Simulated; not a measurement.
# CsAsF6 (R-3): the host for defect calculations, part 2 of 3

Aim: the runs on the perfect crystal CsAsF6 (R-3) that a defect calculation needs first.

Plane-wave PAW DFT, PBEsol; relaxation of the host's cell and atoms; PAW set soft_1 (the session's first sound run).

So far: The starting structure; Host cell relaxation. The relaxed cell has a = 7.833, c = 7.917 Å (conventional setting).

### Step 3. Dielectric tensors of the host

The response to a uniform electric field gives the electronic dielectric tensor.

This step: plane-wave PAW DFPT, PBEsol; dielectric tensors, Born charges and zone-centre modes of the host; PAW set soft_1.

File eps/input.yaml:

```yaml
crystal:
  lattice:
    - [3.9165855054, 2.2612416959, 2.6390306558]
    - [-3.9165855054, 2.2612416959, 2.6390306558]
    - [0.0, -4.5224833917, 2.6390306558]
  atoms:
    - { symbol: Cs, position: [0.5, 0.5, 0.5] }
    - { symbol: As, position: [1.0, 0.0, 0.0] }
    - { symbol: F, position: [0.1989730588, 0.2654202534, 0.9224391125] }
    - { symbol: F, position: [0.2654202534, 0.9224391125, 0.1989730588] }
    - { symbol: F, position: [0.0775608875, 0.8010269412, 0.7345797466] }
    - { symbol: F, position: [0.7345797466, 0.0775608875, 0.8010269412] }
    - { symbol: F, position: [0.8010269412, 0.7345797466, 0.0775608875] }
    - { symbol: F, position: [0.9224391125, 0.1989730588, 0.2654202534] }
basis:
  ecutwfc: 420
hamiltonian:
  xc: pbesol
  pseudopotentials: { kind: paw, paw: { folder: soft_1 }, xc_functional: pbe }
kpoints:
  mp_grid: { grid: [5, 5, 5] }
scf:
  occupations: { method: fixed }
  max_iter: 100
phonons:
  method: dfpt
  dielectric: true
  rigid_motions: translations
```

The run is started by

```bash
$ dft run input.yaml --threads 8 --pin off --max-ram 15073MiB --backend cpu --events-out ev --progress --plain --runs-dir out
```

Numbers of over 12 decimals in the logs are rounded to 6 here.

The log of the run:

```text
[...]
Crystal: 8 atoms, lattice volume = 140.233 Å³
Basis set: ecut = 420 eV, 2769 PW (Γ), exchange–correlation on 72×72×72 points (8 copies of the dense FFT grid, shifted against one another)
Bands: 41, of which v1, the nominal top of the filled ones, is band 33 counted from 1 (32 counted from 0)
Symmetry: 6 space group operations
k-points: 63 of 125 (irreducible under 1 space group operation, time reversal used)
[...]
SCF iter   1: F=—  HF=-15207.922689 eV  |F-HF|=—  |Δ(HF+E_count)|=         —  Δρ=8.35e-2  dr2=7.11e0  ethr=3.10e-3  ⟨swp⟩=4.7  Hψ=9362  notcnv=0  defer=307
[...]
SCF iter  12: F=-15204.736756 eV  HF=-15204.736756 eV  |F-HF|=7.28e-11  |Δ(HF+E_count)|=  2.64e-10  Δρ=3.43e-7  dr2=9.53e-11  ethr=1.00e-12  ⟨swp⟩=6.0  Hψ=12377  notcnv=0
SCF 1 converged in 12 iterations: F = -15204.736756 eV  dr2 = 9.53e-11
[...]
NSCF: frozen V_eff on 9 k-points
DFPT response loops at Γ: preconditioner auto → none (the input reference at scf.mixing.eps_inf says where Resta's filter doesn't serve); β = 0.50; Broyden in place of MSR1
SCF converged after 12 iterations
Free energy (F): -15204.736756 eV
[...]
Internal energy: -15204.736756 eV  (E = F + TS)
E sigma→0 (E₀):  -15204.736756 eV
Fermi energy:    0.022368 eV
[...]
--- Band table (eV; the first three rows and the last of 63) ---
[...]
[... further k-points left out ...]
--- Phonons (Γ-DFPT): 7 representative perturbations + reference, on 63 of 125 k-points (Σ response iterations 28) ---
  k mesh reduced under 1 symmetry operation, with k and −k counted as one. Each operation leaves every solved perturbation unchanged. A smaller set is not considered because the run solves the response to a homogeneous field
  ASR residual: 2.379e-4 → 0.000e0 eV/Å²; symmetrization residual: 6.504e-6 eV/Å²
  ASR residual per site (eV/Å²): 5.82e-5 1.49e-4 2.37e-4 2.38e-4 2.37e-4 2.38e-4 2.37e-4 2.37e-4
  Γ frequencies (cm⁻¹): 0.00 0.00 0.00 34.97 55.98 55.98 60.48 60.48 66.07 217.47 226.36 226.36 338.88 338.88 340.09 356.79 356.79 367.52 533.81 533.81 629.33 639.67 639.67 640.66
  ε∞ (high-frequency dielectric tensor):
        2.030220     0.000000    -0.000000
       -0.000000     2.030220     0.000000
        0.000000     0.000000     2.072872
  ε⁰ (static dielectric tensor: ions relaxed, cell fixed):
        5.472722     0.000000     0.000000
       -0.000000     5.472722    -0.000000
        0.000000    -0.000000     5.394759
  ε⁰ − ε∞ (ionic part):
        3.442502    -0.000000     0.000000
       -0.000000     3.442502    -0.000000
        0.000000    -0.000000     3.321888
  softest optical mode at Γ: 34.97 cm⁻¹; the repairs (sum rule, projections) moved no ω² at Γ by more than (2.42 cm⁻¹)²
  Born effective charges Z* (e; rows j = field, columns β = displacement):
    site 0:
         1.33743   -0.01961    0.00000
         0.01961    1.33743    0.00000
        -0.00000    0.00000    1.38966
    site 1:
         3.68927    0.06344   -0.00000
        -0.06344    3.68927    0.00000
         0.00000    0.00000    3.99059
    site 2:
        -0.57792    0.06494    0.04734
         0.07955   -1.09765   -0.29039
         0.04507   -0.29719   -0.89671
    site 3:
        -1.03029    0.18162   -0.27515
         0.19623   -0.64528    0.10420
        -0.27990    0.10956   -0.89671
    site 4:
        -0.90515   -0.26848    0.22781
        -0.25387   -0.77042    0.18619
         0.23484    0.18762   -0.89671
    site 5:
        -1.03029    0.18162   -0.27515
         0.19623   -0.64528    0.10420
        -0.27990    0.10956   -0.89671
    site 6:
        -0.57792    0.06494    0.04734
         0.07955   -1.09765   -0.29039
         0.04507   -0.29719   -0.89671
    site 7:
        -0.90515   -0.26848    0.22781
        -0.25387   -0.77042    0.18619
         0.23484    0.18762   -0.89671
  Z* charge neutrality: 3.824e-5 e pre-enforcement
  k-mesh period / interband length: 26.2 Å / 0.95 Å = 27.43 at k = (0.0000, 0.0000, 0.0000), direct gap 5.551 eV — 14 or more, which is no proof of convergence
  optical modes at Γ without the LO–TO term, one row a degenerate level:
      ω (cm⁻¹)  modes    IR ((D/Å)²/amu)
         34.97      1             0.0000
         55.98      2             1.1922
         60.48      2             0.0000
         66.07      1             0.7708
        217.47      1             0.0016
        226.36      2             0.0136
        338.88      2             0.0000
[...]
optical modes at Γ + LO–TO along q̂ = [1.0000, 0.0000, 0.0000]:
      ω (cm⁻¹)  modes    IR ((D/Å)²/amu)
[...]
optical modes at Γ + LO–TO along q̂ = [0.0000, 1.0000, 0.0000]:
      ω (cm⁻¹)  modes    IR ((D/Å)²/amu)
[...]
optical modes at Γ + LO–TO along q̂ = [0.0000, 0.0000, 1.0000]:
      ω (cm⁻¹)  modes    IR ((D/Å)²/amu)
[...]
60.48      2             0.0000
         92.98      1             0.4391
        217.49      1             0.0009
        226.36      2             0.0136
        338.88      2             0.0000
        340.09      1             0.0000
        356.79      2             4.4002
        392.08      1             2.0997
        533.81      2             0.0000
        629.33      1             0.0000
        639.67      2            15.3197
        688.30      1             9.2162
```

Run time: 48 s. Hardware: 8 threads of Intel Xeon 6975P-C (Granite Rapids), shared host; peak memory 1.9 GiB; 5.4 min of CPU time.

Electronic dielectric tensor:

```
2.03 0.00 0.00
0.00 2.03 0.00
0.00 0.00 2.07
```

Static dielectric tensor:

```
5.47 0.00 0.00
0.00 5.47 0.00
0.00 0.00 5.39
```

The principal values of the electronic dielectric tensor are 2.03, 2.03 and 2.07. The principal values of the static dielectric tensor are 5.39, 5.47 and 5.47.

### Step 4. Primitive cell on a dense mesh

A dense mesh gives the host's converged energy, against which the supercell's sampling is tested.

This step: plane-wave PAW DFT, PBEsol; single point of the host's primitive cell on a dense mesh; PAW set soft_1.

dense/input.yaml, as its differences from eps/input.yaml of step 3:

```diff
@@ -16,2 +16,3 @@
   ecutwfc: 420
+  xc_grid: 2
 hamiltonian:
@@ -20,9 +21,5 @@
 kpoints:
-  mp_grid: { grid: [5, 5, 5] }
+  mp_grid: { grid: [6, 6, 6] }
 scf:
-  occupations: { method: fixed }
-  max_iter: 100
-phonons:
-  method: dfpt
-  dielectric: true
-  rigid_motions: translations
+  occupations: { method: fermi_dirac, width: 0.01 }
+  max_iter: 80
```

The log of the run:

```text
[...]
Crystal: 8 atoms, lattice volume = 140.233 Å³
Basis set: ecut = 420 eV, 2769 PW (Γ), exchange–correlation on 72×72×72 points (8 copies of the dense FFT grid, shifted against one another)
Bands: 41, of which v1, the nominal top of the filled ones, is band 33 counted from 1 (32 counted from 0)
Symmetry: 6 space group operations
[...]
k-points: 40 of 216
[...]
SCF iter   1: F=—  HF=-15207.922335 eV  |F-HF|=—  |Δ(HF+E_count)|=         —  Δρ=8.35e-2  dr2=7.11e0  ethr=3.10e-3  ⟨swp⟩=7.8  Hψ=7367  notcnv=0
[...]
SCF iter   9: F=-15204.736840 eV  HF=-15204.736840 eV  |F-HF|=4.95e-8  |Δ(HF+E_count)|=   1.20e-6  Δρ=4.12e-6  dr2=2.75e-8  ethr=2.12e-10  ⟨swp⟩=3.0  Hψ=3672  notcnv=0
SCF 1 converged in 9 iterations: F = -15204.736840 eV  dr2 = 2.75e-8
[...]
SCF converged after 9 iterations
Free energy (F): -15204.736840 eV
[...]
Internal energy: -15204.736840 eV  (E = F + TS)
E sigma→0 (E₀):  -15204.736840 eV
Fermi energy:    2.804927 eV
[...]
```

The job ended after 1.4 s (8 threads; peak memory 0.77 GiB).

### Step 5. Self-consistent run

This step: plane-wave PAW DFT, PBEsol; single point of the defect-free supercell, a test of its k-points; PAW set soft_1.

System of this step: CsAsF6 (R-3). Symmetry: R-3, No. 148, trigonal system. The conventional cell has a = 7.833 Å, b = 7.833 Å, c = 7.917 Å, α = 90.00°, β = 90.00°, γ = 120.00°. Cs has 12 F at 3.15 to 3.26 Å nearest. Nearest to As lie 6 F at 1.75 Å. Nearest to F lie 1 As at 1.75 Å and 2 Cs at 3.15 to 3.26 Å. Farther neighbours and most contacts between anions are not listed.

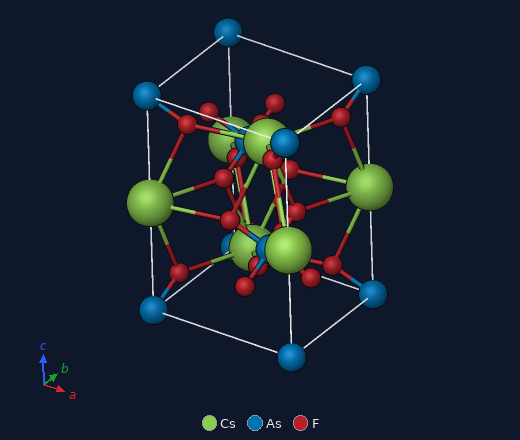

The cell of this step (caesium green, arsenic blue, fluorine red). Bonds to atoms that aren't drawn are left out. Some periodic images of atoms are drawn too.

File pristine.sampling/input.yaml:

```yaml
crystal:
  lattice:
    - [7.8331710108, 0.0, 0.0]
    - [-3.9165855054, 6.7837250876, 0.0]
    - [0.0, 0.0, 7.9170919673]
  atoms:
    - { symbol: Cs, position: [0.0, 0.0, 0.5] }
    - { symbol: Cs, position: [0.3333333333, 0.6666666667, 0.1666666667] }
    - { symbol: Cs, position: [0.6666666667, 0.3333333333, 0.8333333333] }
    - { symbol: As, position: [0.0, 0.0, 0.0] }
    - { symbol: As, position: [0.3333333333, 0.6666666667, 0.6666666667] }
    - { symbol: As, position: [0.6666666667, 0.3333333333, 0.3333333333] }
    - { symbol: F, position: [0.0700289172, 0.2065050291, 0.1289441416] }
    - { symbol: F, position: [0.4033622506, 0.8731716957, 0.7956108082] }
    - { symbol: F, position: [0.7366955839, 0.5398383624, 0.4622774749] }
    - { symbol: F, position: [0.1364761118, 0.9299710828, 0.1289441416] }
    - { symbol: F, position: [0.4698094452, 0.5966377494, 0.7956108082] }
    - { symbol: F, position: [0.8031427785, 0.2633044161, 0.4622774749] }
    - { symbol: F, position: [0.2065050291, 0.1364761118, 0.8710558584] }
    - { symbol: F, position: [0.5398383624, 0.8031427785, 0.5377225251] }
    - { symbol: F, position: [0.8731716957, 0.4698094452, 0.2043891918] }
    - { symbol: F, position: [0.1968572215, 0.7366955839, 0.5377225251] }
    - { symbol: F, position: [0.5301905548, 0.4033622506, 0.2043891918] }
    - { symbol: F, position: [0.8635238882, 0.0700289172, 0.8710558584] }
    - { symbol: F, position: [0.2633044161, 0.4601616376, 0.5377225251] }
    - { symbol: F, position: [0.5966377494, 0.1268283043, 0.2043891918] }
    - { symbol: F, position: [0.9299710828, 0.7934949709, 0.8710558584] }
    - { symbol: F, position: [0.1268283043, 0.5301905548, 0.7956108082] }
    - { symbol: F, position: [0.4601616376, 0.1968572215, 0.4622774749] }
    - { symbol: F, position: [0.7934949709, 0.8635238882, 0.1289441416] }
basis:
  ecutwfc: 420
  xc_grid: 2
hamiltonian:
  xc: pbesol
  pseudopotentials: { kind: paw, paw: { folder: soft_1 }, xc_functional: pbe }
kpoints:
  mp_grid: { grid: [1, 1, 1], shift: [0.25, 0.25, 0.25] }
scf:
  occupations: { method: fermi_dirac, width: 0.01 }
  max_iter: 80
```

The log of the run:

```text
[...]
Crystal: 24 atoms, lattice volume = 420.699 Å³
Basis set: ecut = 420 eV, 8229 PW (Γ), exchange–correlation on 108×108×108 points (8 copies of the dense FFT grid, shifted against one another)
Bands: 123, of which v1, the nominal top of the filled ones, is band 99 counted from 1 (98 counted from 0)
Symmetry: 6 space group operations
k-points: 1
[...]
SCF iter   1: F=—  HF=-45623.804292 eV  |F-HF|=—  |Δ(HF+E_count)|=         —  Δρ=8.36e-2  dr2=2.14e1  ethr=3.10e-3  ⟨swp⟩=6.0  Hψ=483  notcnv=0  defer=11
[...]
SCF iter  10: F=-45614.249290 eV  HF=-45614.249290 eV  |F-HF|=1.57e-7  |Δ(HF+E_count)|=   1.77e-6  Δρ=3.70e-6  dr2=7.20e-8  ethr=2.12e-10  ⟨swp⟩=3.0  Hψ=273  notcnv=0
SCF 1 converged in 10 iterations: F = -45614.249290 eV  dr2 = 7.20e-8
[...]
SCF converged after 10 iterations
Free energy (F): -45614.249290 eV
[...]
Internal energy: -45614.249290 eV  (E = F + TS)
E sigma→0 (E₀):  -45614.249290 eV
Fermi energy:    3.030414 eV
[...]
```

Elapsed: 0.8 s, on 8 threads; peak memory 0.73 GiB; 4.3 s of CPU time.

This step gave:

```yaml
energy_over_dense_mesh: -0.001615 eV/atom
```

### Step 6. Defect free supercell relaxed from its symmetric sites

This cell, the one that will hold the defects, is built from the relaxed host. Its coarser k-points can move the atoms a little, so it is relaxed from the symmetric sites, as the reference for the test of stability.

This step: plane-wave PAW DFT, PBEsol; relaxation of the defect-free supercell from its symmetric sites; PAW set soft_1.

pristine.symmetric/input.yaml, as its differences from pristine.sampling/input.yaml of step 5:

```diff
@@ -41 +41,12 @@
   max_iter: 80
+output:
+  forces: true
+relax:
+  f_tol: 0.01
+  max_steps: 60
+  escape_saddle: false
+checkpoint:
+  write: "../pristine.symmetric.run"
+  compress: false
+  write_wavefunctions: false
+  write_every: 100000
```

The log of the run:

```text
[...]
Crystal: 24 atoms, lattice volume = 420.699 Å³
Basis set: ecut = 420 eV, 8229 PW (Γ), exchange–correlation on 108×108×108 points (8 copies of the dense FFT grid, shifted against one another)
Bands: 123, of which v1, the nominal top of the filled ones, is band 99 counted from 1 (98 counted from 0)
Symmetry: 6 space group operations
k-points: 1
[...]
SCF iter   1: F=—  HF=-45623.804291 eV  |F-HF|=—  |Δ(HF+E_count)|=         —  Δρ=8.36e-2  dr2=2.14e1  ethr=3.10e-3  ⟨swp⟩=6.0  Hψ=483  notcnv=0  defer=11
[...]
SCF iter   9: F=-45614.249289 eV  HF=-45614.249288 eV  |F-HF|=1.32e-6  |Δ(HF+E_count)|=   8.57e-6  Δρ=2.26e-5  dr2=1.59e-6  ethr=1.26e-9  ⟨swp⟩=3.0  Hψ=497  notcnv=0
SCF 1 converged in 9 iterations: F = -45614.249289 eV  dr2 = 1.59e-6
[...]
relax step   1: F+E_penalty+E_count = -45614.24928902 eV  Δ(F+E_penalty+E_count) = +0.000e0 eV  max|allowed force component| = 1.237e-2 eV/Å  Δτ_max = 0.0000 Å  (9 SCF iters, dr2 threshold 2.50e-6 eV, accepted)
[...]
relax step   2: F+E_penalty+E_count = -45614.24986774 eV  Δ(F+E_penalty+E_count) = -5.787e-4 eV  max|allowed force component| = 4.613e-3 eV/Å  Δτ_max = 0.0096 Å  (5 SCF iters, accepted)
SCF iter   1: F=—  HF=-45614.251331 eV  |F-HF|=—  |Δ(HF+E_count)|=         —  Δρ=4.47e-3  dr2=1.35e-2  ethr=6.68e-5  ⟨swp⟩=4.0  Hψ=277  notcnv=0  defer=19
[...]
SCF iter   7: F=-45614.250592 eV  HF=-45614.250592 eV  |F-HF|=3.65e-9  |Δ(HF+E_count)|=   1.08e-7  Δρ=1.64e-6  dr2=4.98e-9  ethr=5.05e-11  ⟨swp⟩=4.0  Hψ=383  notcnv=0
SCF 3 converged in 7 iterations: F = -45614.250592 eV  dr2 = 4.98e-9
relax step   3: F+E_penalty+E_count = -45614.25059171 eV  Δ(F+E_penalty+E_count) = -7.240e-4 eV  max|allowed force component| = 7.396e-3 eV/Å  Δτ_max = 0.0285 Å  (7 SCF iters, accepted)
SCF converged after 7 iterations
Free energy (F): -45614.250592 eV
[...]
Internal energy: -45614.250592 eV  (E = F + TS)
E sigma→0 (E₀):  -45614.250592 eV
Fermi energy:    3.024570 eV
[...]
--- Forces (eV/Å), atoms counted from 1 ---
  atom   1  Cs     0.00000000     0.00000000     0.00000000
  atom   2  Cs     0.00000000     0.00000000     0.00000000
  atom   3  Cs    -0.00000000     0.00000000     0.00000000
  atom   4  As     0.00000000     0.00000000     0.00000000
  atom   5  As     0.00000000     0.00000000     0.00000000
  atom   6  As    -0.00000000    -0.00000000     0.00000000
  atom   7  F      0.00355704    -0.00739613    -0.00388994
  atom   8  F      0.00355704    -0.00739613    -0.00388994
  atom   9  F      0.00355704    -0.00739613    -0.00388994
  atom  10  F     -0.00459666     0.00106743    -0.00135433
  atom  11  F     -0.00459666     0.00106743    -0.00135433
  atom  12  F     -0.00459666     0.00106743    -0.00135433
  atom  13  F     -0.00709733    -0.00510453     0.00532137
  atom  14  F     -0.00709733    -0.00510453     0.00532137
  atom  15  F     -0.00709733    -0.00510453     0.00532137
  atom  16  F      0.00459666    -0.00106743     0.00135433
  atom  17  F      0.00459666    -0.00106743     0.00135433
  atom  18  F      0.00459666    -0.00106743     0.00135433
  atom  19  F     -0.00355704     0.00739613     0.00388994
  atom  20  F     -0.00355704     0.00739613     0.00388994
  atom  21  F     -0.00355704     0.00739613     0.00388994
  atom  22  F      0.00709733     0.00510453    -0.00532137
  atom  23  F      0.00709733     0.00510453    -0.00532137
  atom  24  F      0.00709733     0.00510453    -0.00532137
  max |Σ_I F_I| component: 7.81e-18 eV/Å
--- Relaxed structure (3 steps of the walk, 3 accepted, 0 SCFs on fresh bases) ---
  F+E_penalty+E_count = -45614.25059171 eV   max|allowed force component| = 7.396e-3 eV/Å
  atoms:
    - { symbol: Cs, position: [0, 0, 0.5] }
    - { symbol: Cs, position: [0.333333, 0.666667, 0.166667] }
    - { symbol: Cs, position: [0.666667, 0.333333, 0.833333] }
    - { symbol: As, position: [0, 0, 0] }
    - { symbol: As, position: [0.333333, 0.666667, 0.666667] }
    - { symbol: As, position: [0.666667, 0.333333, 0.333333] }
    - { symbol: F, position: [0.072788, 0.208261, 0.127400] }
    - { symbol: F, position: [0.406121, 0.874927, 0.794067] }
    - { symbol: F, position: [0.739455, 0.541594, 0.460733] }
    - { symbol: F, position: [0.133162, 0.927551, 0.130812] }
    - { symbol: F, position: [0.466496, 0.594218, 0.797479] }
    - { symbol: F, position: [0.799829, 0.260885, 0.464145] }
    - { symbol: F, position: [0.207785, 0.132398, 0.871376] }
    - { symbol: F, position: [0.541118, 0.799064, 0.538042] }
    - { symbol: F, position: [0.874452, 0.465731, 0.204709] }
    - { symbol: F, position: [0.200171, 0.739115, 0.535855] }
    - { symbol: F, position: [0.533504, 0.405782, 0.202521] }
    - { symbol: F, position: [0.866838, 0.072449, 0.869188] }
    - { symbol: F, position: [0.260545, 0.458406, 0.539267] }
    - { symbol: F, position: [0.593879, 0.125073, 0.205933] }
    - { symbol: F, position: [0.927212, 0.791739, 0.872600] }
    - { symbol: F, position: [0.125548, 0.534269, 0.795291] }
    - { symbol: F, position: [0.458882, 0.200936, 0.461958] }
    - { symbol: F, position: [0.792215, 0.867602, 0.128624] }
```

Wall time 2 s (8 threads); peak memory 0.77 GiB; 11 s of CPU time.

The steps of the relaxation:

| step | energy less that of the first step (eV) | largest force component (eV/Å) |
| --- | --- | --- |
| 1 | 0.0000 | 0.0124 |
| 2 | -0.0006 | 0.0046 |
| 3 | -0.0013 | 0.0074 |

Forces are held to the 6 operations that the run works with; a distortion that breaks them can't arise in this run.

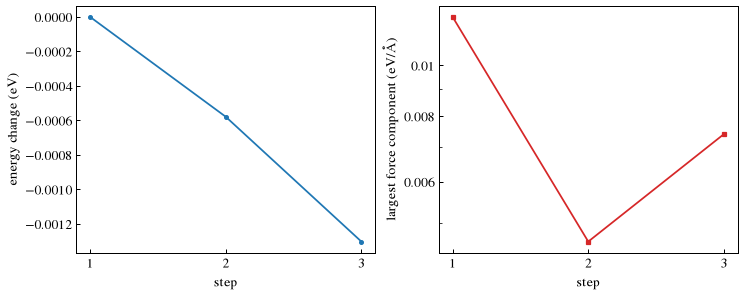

Energy and largest force along the relaxation.

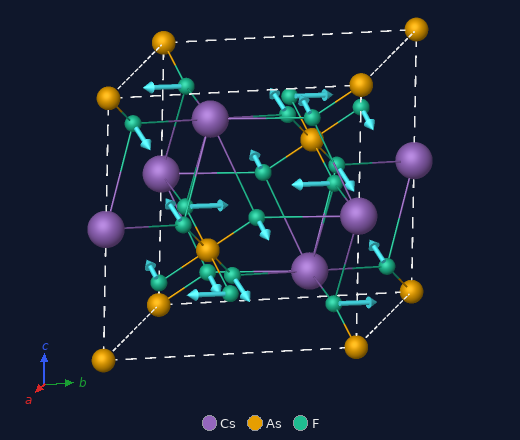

Displacements in the relaxation, exaggerated; the longest in the cell stands for 0.04 Å. Bonds to atoms that aren't drawn are left out. Some periodic images of atoms are drawn too.

The atoms that moved most (Å):

| atom | dx | dy | dz | length |
| --- | --- | --- | --- | --- |
| F15 | 0.026 | -0.028 | 0.003 | 0.038 |
| F22 | -0.026 | 0.028 | -0.003 | 0.038 |
| F14 | 0.026 | -0.028 | 0.003 | 0.038 |
| F23 | -0.026 | 0.028 | -0.003 | 0.038 |
| F13 | 0.026 | -0.028 | 0.003 | 0.038 |
| F24 | -0.026 | 0.028 | -0.003 | 0.038 |
| F11 | -0.016 | -0.016 | 0.015 | 0.028 |
| F17 | 0.016 | 0.016 | -0.015 | 0.028 |

Final coordinates:

```
Cs As F
1.0
     7.83317    0.00000    0.00000
    -3.91659    6.78373    0.00000
     0.00000    0.00000    7.91709
Cs As F
3 3 18
Direct
  0.00000 0.00000 0.50000
  0.33333 0.66667 0.16667
  0.66667 0.33333 0.83333
  0.00000 0.00000 0.00000
  0.33333 0.66667 0.66667
  0.66667 0.33333 0.33333
  0.07279 0.20826 0.12740
  0.40612 0.87493 0.79407
  0.73945 0.54159 0.46073
  0.13316 0.92755 0.13081
  0.46650 0.59422 0.79748
  0.79983 0.26088 0.46415
  0.20779 0.13240 0.87138
  0.54112 0.79906 0.53804
  0.87445 0.46573 0.20471
  0.20017 0.73912 0.53585
  0.53350 0.40578 0.20252
  0.86684 0.07245 0.86919
  0.26055 0.45841 0.53927
  0.59388 0.12507 0.20593
  0.92721 0.79174 0.87260
  0.12555 0.53427 0.79529
  0.45888 0.20094 0.46196
  0.79221 0.86760 0.12862
```

(Part 2 of 3 ends here.)

[Logs are printed without paths, hosts, clocks, repeated set-up lines and the standing remarks that a program may print on its own settings, such as how far it seeks lower states.]

[Hosts, paths, dates, database ids (printed as entryN), source tags and the programs' standing remarks are cut or masked in the printed files.]

[Runs of the host that timed out are not shown.]

[For some hosts the program warned that the k-mesh of the response run may be too coarse for force constants and the static dielectric constant; such warnings are not always shown.]
